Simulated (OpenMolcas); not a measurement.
Multiconfigurational calculation for Ni³⁺

- system: Ni³⁺, among 6 point charges of −1 e at 1.6 Å, octahedron (Oh), whose field is part of the energies.
- method: state-averaged CASSCF, active space 7 electrons in the shell 3d, basis ANO-RCC-VDZP, DKH2 scalar Hamiltonian, spin-orbit coupling by RASSI with atomic mean-field integrals (OpenMolcas)

## Input file
```
&GATEWAY
Coord
1

Ni 0.0 0.0 0.0
Basis=ANO-RCC-VDZP
Group=XYZ
NoMove
AngMom=0.0 0.0 0.0
AMFI
XField
3 Angstrom 0
1.600000 0.000000 0.000000 -1.000000
0.000000 1.600000 0.000000 -1.000000
0.000000 0.000000 1.600000 -1.000000
&SEWARD
&RASSCF
FileOrb=start.orb
Symmetry=1
Spin=4
nActEl=7 0 0
Inactive=3 6
Ras2=5 0
CIRoot=10 10 1
SDav=10
CIMx=300
Iter=120 100
PrWF=0.3
OrbListing=Nothing
MaxOrb=0
>>> COPY $Project.JobIph JOB001
&RASSCF
FileOrb=start.orb
Symmetry=1
Spin=2
nActEl=7 0 0
Inactive=3 6
Ras2=5 0
CIRoot=40 40 1
SDav=40
CIMx=300
Iter=120 100
PrWF=0.3
OrbListing=Nothing
MaxOrb=0
>>> COPY $Project.JobIph JOB002
&RASSI
NrOfJobIphs=2 10 40
1 2 3 4 5 6 7 8 9 10
1 2 3 4 5 6 7 8 9 10 11 12 13 14 15 16 17 18 19 20 21 22 23 24 25 26 27
28 29 30 31 32 33 34 35 36 37 38 39 40
IphNames
JOB001
JOB002
EJob
SpinOrbit
DIPRint=1.0
SOCoupling=1000.0
Subsets=2
Property=9
'ANGMOM' 1 'ANGMOM' 2 'ANGMOM' 3 'MLTPL  1' 1 'MLTPL  1' 2 'MLTPL  1' 3
'AMFI' 1 'AMFI' 2 'AMFI' 3
SOProperty=3
'ANGMOM' 1 'ANGMOM' 2 'ANGMOM' 3
```

The file start.orb holds starting orbitals from an earlier step. A driver script formed the levels outside the program, from RASSI's spin-orbit matrix and the active-space energies, averaged over the components of each term or state.

Hardware: 1 CPU thread, shared host.

Command:
```bash
OMP_NUM_THREADS=1 MOLCAS_MEM=1689 MOLCAS_PROJECT=a pymolcas a.inp > a.log  # once for each step of the input, in one work folder
```

## The program's output (extracts)
```
--- SEWARD ---
Basis set label: NI.ANO-RCC...5S4P2D1F.

      Electronic valence basis set:
      ------------------
      Associated Effective Charge  28.000000 au
      Associated Actual Charge     28.000000 au
      Nuclear Model: Point charge

      Shell  nPrim  nBasis  Cartesian Spherical Contaminant
         s      21       5        X
         p      15       4        X
         d      10       2                 X
         f       6       1                 X
                  Relativistic Douglas-Kroll-Hess integrals:
                    - DKH order of Hamiltonian: 2
                    - DKH order of Properties : 0
                  Atomic mean-field integrals
--- RASSCF ---
Wave function specifications:
      -----------------------------

      Number of closed shell electrons          18
      Number of electrons in active shells       7
      Max number of holes in RAS1 space          0
      Max nr of electrons in RAS3 space          0
      Number of inactive orbitals                9
      Number of active orbitals                  5
      Number of secondary orbitals              20
      Spin quantum number                      1.5
      State symmetry                             1
Orbital specifications:
      -----------------------

      Symmetry species                           1   2
                                                ag  au
      Frozen orbitals                            0   0
      Inactive orbitals                          3   6
      Active orbitals                            5   0
      RAS1 orbitals                              0   0
      RAS2 orbitals                              5   0
      RAS3 orbitals                              0   0
      Secondary orbitals                         7  13
      Deleted orbitals                           0   0
      Number of basis functions                 15  19
      Number of CSFs                            10
      Number of root(s) required                10
      Iter CI   SX   CI       RASSCF       Energy    max ROT     max BLB   max BLB  Level Ln srch  Step   QN
          iter iter root      energy       change     param      element    value   shift minimum  type update
 Nr of preliminary CI iterations:   1
      Total energies have been shifted. Add                -1000.00 au
        1   1    6    0  -522.50354155    0.00E+00  -1.65E-01*   8  15 1  6.51E-01*  0.00   0.00    SX    NO
        2   1    6    0  -522.79867778   -2.95E-01* -7.88E-02    6  12 2  4.28E-01*  0.14   0.00    SX    NO
        3   1    5    0  -522.84816273   -4.95E-02*  5.83E-02    5  11 2 -2.15E-01*  0.00   0.00    SX    NO
        4   1    5    0  -522.86481888   -1.67E-02*  4.45E-02    6  12 2  1.70E-01*  0.04   0.00    SX    NO
        5   1    5    0  -522.87290719   -8.09E-03* -1.78E-02    6  12 2 -1.28E-01*  0.00   0.56    LS   YES
        6   1    5    0  -522.88526872   -1.24E-02* -1.85E-03    6  13 1  8.98E-03*  0.00   1.09    QN   YES
        7   1    4    0  -522.88535204   -8.33E-05*  4.45E-05    5  11 2  5.37E-04*  0.00   0.98    QN   YES
        8   1    3    0  -522.88535215   -1.11E-07*  1.09E-05    6  12 2  4.79E-05   0.00   1.09    QN   YES
        9   1    2    0  -522.88535215   -1.67E-09  -1.18E-06    8  15 1  3.78E-06   0.00   1.05    QN   YES
      Convergence after  9 iterations
       10   1    2    0  -522.88535215   -7.96E-12  -1.18E-06    6  12 2 -3.63E-07   0.00   1.05    QN   YES
      Natural orbitals and occupation numbers for root  1
      sym 1:   1.141755   1.858245   1.000000   1.858245   1.141755
      Natural orbitals and occupation numbers for root  2
      sym 1:   1.945922   1.054078   1.000000   1.945922   1.054078
      Natural orbitals and occupation numbers for root  3
      sym 1:   1.946145   1.946145   1.053855   1.053855   1.000000
::    RASSCF root number  1 Total energy:  -1522.92673152
::    RASSCF root number  2 Total energy:  -1522.92673152
::    RASSCF root number  3 Total energy:  -1522.92673152
::    RASSCF root number  4 Total energy:  -1522.91021936
::    RASSCF root number  5 Total energy:  -1522.91021936
::    RASSCF root number  6 Total energy:  -1522.91021936
::    RASSCF root number  7 Total energy:  -1522.89009779
::    RASSCF root number  8 Total energy:  -1522.81752369
::    RASSCF root number  9 Total energy:  -1522.81752369
::    RASSCF root number 10 Total energy:  -1522.81752369
--- RASSCF ---
Wave function specifications:
      -----------------------------

      Number of closed shell electrons          18
      Number of electrons in active shells       7
      Max number of holes in RAS1 space          0
      Max nr of electrons in RAS3 space          0
      Number of inactive orbitals                9
      Number of active orbitals                  5
      Number of secondary orbitals              20
      Spin quantum number                      0.5
      State symmetry                             1
Orbital specifications:
      -----------------------

      Symmetry species                           1   2
                                                ag  au
      Frozen orbitals                            0   0
      Inactive orbitals                          3   6
      Active orbitals                            5   0
      RAS1 orbitals                              0   0
      RAS2 orbitals                              5   0
      RAS3 orbitals                              0   0
      Secondary orbitals                         7  13
      Deleted orbitals                           0   0
      Number of basis functions                 15  19
      Number of CSFs                            40
      Number of root(s) required                40
      Iter CI   SX   CI       RASSCF       Energy    max ROT     max BLB   max BLB  Level Ln srch  Step   QN
          iter iter root      energy       change     param      element    value   shift minimum  type update
 Nr of preliminary CI iterations:   1
      Total energies have been shifted. Add                -1000.00 au
        1   1    3    0  -522.74625343    0.00E+00  -6.27E-03    4  11 1 -1.77E-02*  0.00   0.00    SX    NO
        2   1    5    0  -522.74648164   -2.28E-04*  3.84E-03    4  12 2 -1.69E-02*  0.00   0.00    SX    NO
        3   1    5    0  -522.74653910   -5.75E-05* -3.31E-03    4  12 2  1.14E-02*  0.00   0.00    SX    NO
        4   1    5    0  -522.74657444   -3.53E-05*  2.67E-03    4  12 2 -9.65E-03*  0.00   0.00    SX    NO
        5   1    5    0  -522.74659827   -2.38E-05*  1.19E-03    4  12 2  7.81E-03*  0.00   0.55    LS   YES
        6   1    4    0  -522.74664501   -4.67E-05* -8.29E-06    4  11 1 -3.84E-05   0.00   1.01    QN   YES
        7   1    3    0  -522.74664502   -1.69E-09   3.29E-07    4  12 2 -3.29E-06   0.00   1.03    QN   YES
      Convergence after  7 iterations
        8   1    3    0  -522.74664502   -5.91E-12   3.29E-07    4  12 2 -5.22E-07   0.00   1.03    QN   YES
      Natural orbitals and occupation numbers for root  1
      sym 1:   1.868178   1.806400   0.383300   1.855325   1.086798
      Natural orbitals and occupation numbers for root  2
      sym 1:   1.818424   1.880202   0.383300   1.831277   1.086798
      Natural orbitals and occupation numbers for root  3
      sym 1:   1.644376   1.336462   0.918370   1.639360   1.461432
::    RASSCF root number  1 Total energy:  -1522.83162154
::    RASSCF root number  2 Total energy:  -1522.83162154
::    RASSCF root number  3 Total energy:  -1522.82220287
::    RASSCF root number  4 Total energy:  -1522.82220287
::    RASSCF root number  5 Total energy:  -1522.82220287
::    RASSCF root number  6 Total energy:  -1522.82211754
::    RASSCF root number  7 Total energy:  -1522.82211754
::    RASSCF root number  8 Total energy:  -1522.82211754
::    RASSCF root number  9 Total energy:  -1522.81456509
::    RASSCF root number 10 Total energy:  -1522.79273861
::    RASSCF root number 11 Total energy:  -1522.79273861
::    RASSCF root number 12 Total energy:  -1522.79273861
::    RASSCF root number 13 Total energy:  -1522.78767760
::    RASSCF root number 14 Total energy:  -1522.78767760
::    RASSCF root number 15 Total energy:  -1522.78767760
::    RASSCF root number 16 Total energy:  -1522.78616384
::    RASSCF root number 17 Total energy:  -1522.78616384
::    RASSCF root number 18 Total energy:  -1522.78616384
::    RASSCF root number 19 Total energy:  -1522.78134471
::    RASSCF root number 20 Total energy:  -1522.78134471
::    RASSCF root number 21 Total energy:  -1522.77143289
::    RASSCF root number 22 Total energy:  -1522.77143289
::    RASSCF root number 23 Total energy:  -1522.77143289
::    RASSCF root number 24 Total energy:  -1522.77075127
::    RASSCF root number 25 Total energy:  -1522.77075127
::    RASSCF root number 26 Total energy:  -1522.76780227
::    RASSCF root number 27 Total energy:  -1522.76780227
::    RASSCF root number 28 Total energy:  -1522.76780227
::    RASSCF root number 29 Total energy:  -1522.69018902
::    RASSCF root number 30 Total energy:  -1522.69018902
--- RASSI ---
SPIN-FREE ENERGIES:
  (Shifted by EMIN (a.u.) =      -1522.9267315215)

 SF State       Relative EMIN(au)   Rel lowest level(eV)    D:o, cm**(-1)      L_eff

     1             0.0000000000        0.0000000000              0.0000         3.0
     2             0.0000000000        0.0000000000              0.0000         3.0
     3             0.0000000000        0.0000000000              0.0000         3.0
     4             0.0165121646        0.4493188887           3624.0012         3.0
     5             0.0165121646        0.4493188887           3624.0012         3.0
     6             0.0165121646        0.4493188887           3624.0012         3.0
     7             0.0366337341        0.9968546891           8040.1753         3.0
    11             0.0951099772        2.5880743249          20874.2272         4.0
    12             0.0951099772        2.5880743249          20874.2272         4.0
    13             0.1045286493        2.8443694501          22941.3868         4.0
    14             0.1045286493        2.8443694501          22941.3868         4.0
    15             0.1045286493        2.8443694501          22941.3868         4.0
    16             0.1046139783        2.8466913710          22960.1143         4.1
    17             0.1046139783        2.8466913710          22960.1143         4.1
    18             0.1046139783        2.8466913710          22960.1143         4.1
    10             0.1092078359        2.9716966044          23968.3495         1.0
     8             0.1092078359        2.9716966044          23968.3495         1.0
     9             0.1092078359        2.9716966044          23968.3495         1.0
    19             0.1121664345        3.0522041722          24617.6869         4.0
    20             0.1339929158        3.6461329851          29408.0458         2.8
    21             0.1339929158        3.6461329851          29408.0458         2.8
    22             0.1339929158        3.6461329851          29408.0458         2.8
    23             0.1390539212        3.7838499576          30518.8081         4.9
    24             0.1390539212        3.7838499576          30518.8081         4.9
    25             0.1390539212        3.7838499576          30518.8081         4.9
    26             0.1405676777        3.8250413708          30851.0392         4.6
    27             0.1405676777        3.8250413708          30851.0392         4.6
    28             0.1405676777        3.8250413708          30851.0392         4.6
    29             0.1453868119        3.9561766927          31908.7169         4.8
    30             0.1453868119        3.9561766927          31908.7169         4.8
    31             0.1552986335        4.2258910994          34084.1103         4.1
    32             0.1552986335        4.2258910994          34084.1103         4.1
    33             0.1552986335        4.2258910994          34084.1103         4.1
    34             0.1559802544        4.2444389488          34233.7088         2.4
    35             0.1559802544        4.2444389488          34233.7088         2.4
    36             0.1589292558        4.3246853656          34880.9398         2.8
    37             0.1589292558        4.3246853656          34880.9398         2.8
    38             0.1589292558        4.3246853656          34880.9398         2.8
    39             0.2365425026        6.4366494026          51915.0786         3.0
    40             0.2365425026        6.4366494026          51915.0786         3.0
Eigenvalues of complex Hamiltonian:
   -----------------------------------
  (Shifted by EMIN (a.u.) =      -1522.9267315215)

 SO State       Relative EMIN(au)   Rel lowest level(eV)    D:o, cm**(-1)     J-value

     1            -0.0048054055        0.0000000000              0.0000         3.5
     2            -0.0048054055        0.0000000000              0.0000         3.5
     3            -0.0026970419        0.0573714980            462.7323         2.8
     4            -0.0026970419        0.0573714980            462.7323         3.4
     5            -0.0026970419        0.0573714980            462.7323         3.1
     6            -0.0026970419        0.0573714979            462.7323         3.7
     7             0.0008760438        0.1546001107           1246.9340         2.9
     8             0.0008760438        0.1546001108           1246.9340         2.7
     9             0.0008760438        0.1546001107           1246.9340         3.0
    10             0.0008760438        0.1546001108           1246.9340         2.7
    11             0.0022406550        0.1917330749           1546.4315         2.4
    12             0.0022406550        0.1917330749           1546.4315         2.4
    13             0.0157118358        0.5583025789           4503.0140         2.9
    14             0.0157118358        0.5583025789           4503.0140         2.9
    15             0.0161941347        0.5714265998           4608.8663         2.6
    16             0.0161941347        0.5714265998           4608.8663         2.6
    17             0.0161941347        0.5714265998           4608.8663         3.0
    18             0.0161941347        0.5714265998           4608.8663         3.0
    19             0.0170804416        0.5955442396           4803.3882         2.4
    20             0.0170804416        0.5955442396           4803.3882         2.4
    21             0.0170804416        0.5955442396           4803.3882         2.4
    22             0.0170804416        0.5955442396           4803.3882         2.4
    23             0.0180544273        0.6220477410           5017.1534         2.4
    24             0.0180544273        0.6220477410           5017.1534         2.4
    25             0.0373973808        1.1483963186           9262.4410         2.4
    26             0.0373973808        1.1483963186           9262.4410         2.4
    27             0.0373973808        1.1483963186           9262.4410         2.4
    28             0.0373973808        1.1483963186           9262.4410         2.4
    29             0.0940547087        2.6901207526          21697.2871         3.6
    30             0.0940547087        2.6901207526          21697.2871         3.6
    31             0.0940547087        2.6901207526          21697.2871         3.2
    32             0.0940547087        2.6901207526          21697.2871         3.2
    33             0.1015840578        2.8950047801          23349.7883         4.1
    34             0.1015840578        2.8950047801          23349.7883         4.1
    35             0.1015840578        2.8950047801          23349.7883         3.1
    36             0.1015840578        2.8950047801          23349.7883         3.1
    37             0.1057191863        3.0075273580          24257.3440         3.2
    38             0.1057191863        3.0075273580          24257.3440         3.2
    39             0.1057191863        3.0075273580          24257.3440         2.8
    40             0.1057191863        3.0075273580          24257.3440         2.8
    41             0.1057470721        3.0082861697          24263.4643         3.5
Weights of the five most important spin-orbit-free states for each spin-orbit state.

 SO State  Total energy (au)           Spin-free states, spin, and weights
 -------------------------------------------------------------------------------------------------------
    1        -0.004805       1 1.5  0.3292    3 1.5  0.3292    2 1.5  0.3292    6 1.5  0.0033    5 1.5  0.0033
    2        -0.004805       1 1.5  0.3292    3 1.5  0.3292    2 1.5  0.3292    6 1.5  0.0033    5 1.5  0.0033
    3        -0.002697       3 1.5  0.5372    2 1.5  0.2670    1 1.5  0.1518    5 1.5  0.0163    4 1.5  0.0147
    4        -0.002697       1 1.5  0.3591    2 1.5  0.3081    3 1.5  0.2888    6 1.5  0.0150    5 1.5  0.0142
    5        -0.002697       3 1.5  0.3473    2 1.5  0.3312    1 1.5  0.2776    4 1.5  0.0156    5 1.5  0.0132
    6        -0.002697       1 1.5  0.4862    2 1.5  0.3684    3 1.5  0.1014    6 1.5  0.0171    4 1.5  0.0127
    7         0.000876       3 1.5  0.4055    2 1.5  0.3713    1 1.5  0.1360    6 1.5  0.0427    5 1.5  0.0235
    8         0.000876       1 1.5  0.4843    2 1.5  0.2152    3 1.5  0.2134    5 1.5  0.0365    4 1.5  0.0351
    9         0.000876       3 1.5  0.3963    2 1.5  0.3943    1 1.5  0.1222    6 1.5  0.0438    4 1.5  0.0205
   10         0.000876       1 1.5  0.4745    2 1.5  0.2364    3 1.5  0.2020    4 1.5  0.0386    5 1.5  0.0322
   11         0.002241       1 1.5  0.3280    3 1.5  0.3280    2 1.5  0.3280    6 1.5  0.0051    5 1.5  0.0051
   12         0.002241       1 1.5  0.3280    2 1.5  0.3280    3 1.5  0.3280    6 1.5  0.0051    4 1.5  0.0051
```

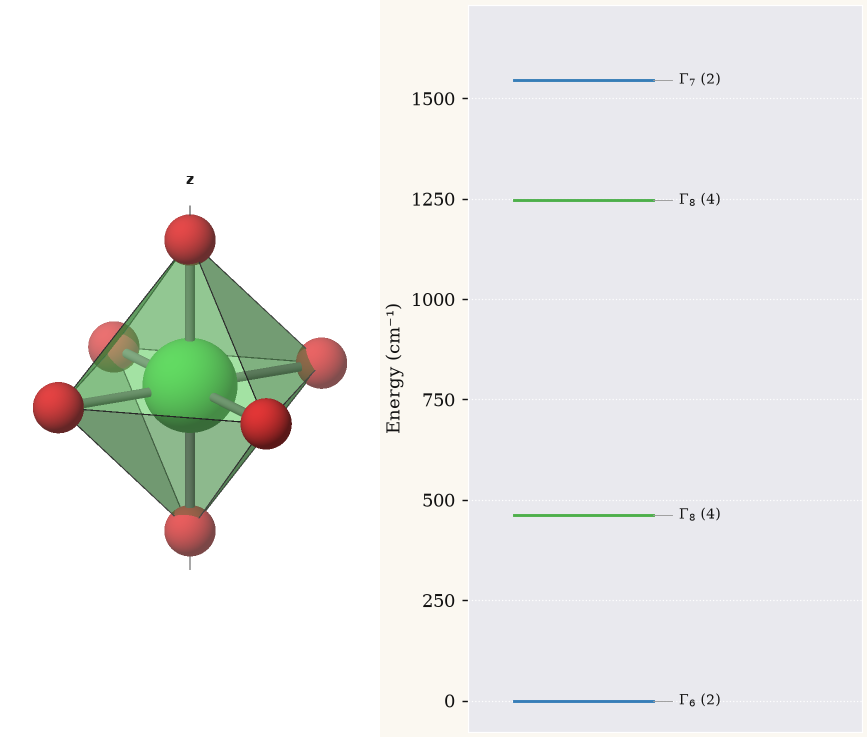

*Ni³⁺ (3d⁷) among 6 point charges of −1 e at 1.6 Å, arranged as: octahedron (Oh), with its levels. Labels give the representation in O, Td, D4 or D3 as the site allows (double group for half-integer spin) where it could be assigned and, in brackets, the degeneracy; spin-free states, where drawn, share the zero of the spin-orbit levels.*

The ground level is Γ₆, a Kramers doublet, 100 % from states of spin multiplicity 4. Its principal g values are 4.71, 4.71 and 4.71, isotropic. The next level lies at 463 cm⁻¹ (Γ₈).

## Key numbers

- outcome: converged
- energy of the lowest spin-free term: −1522.92673 hartree
- energy of the lowest spin-orbit level: −1522.93154 hartree
- largest spread among components of a term: 0.0 cm⁻¹
- wall time: 9.1 s

## Notes

Without dynamic correlation the splittings between terms come out too large, often by 20 to 50 %. Limits: point charges lack covalency, field too small at true ligand charges; small active space favours high spin, ground spin may be wrong.
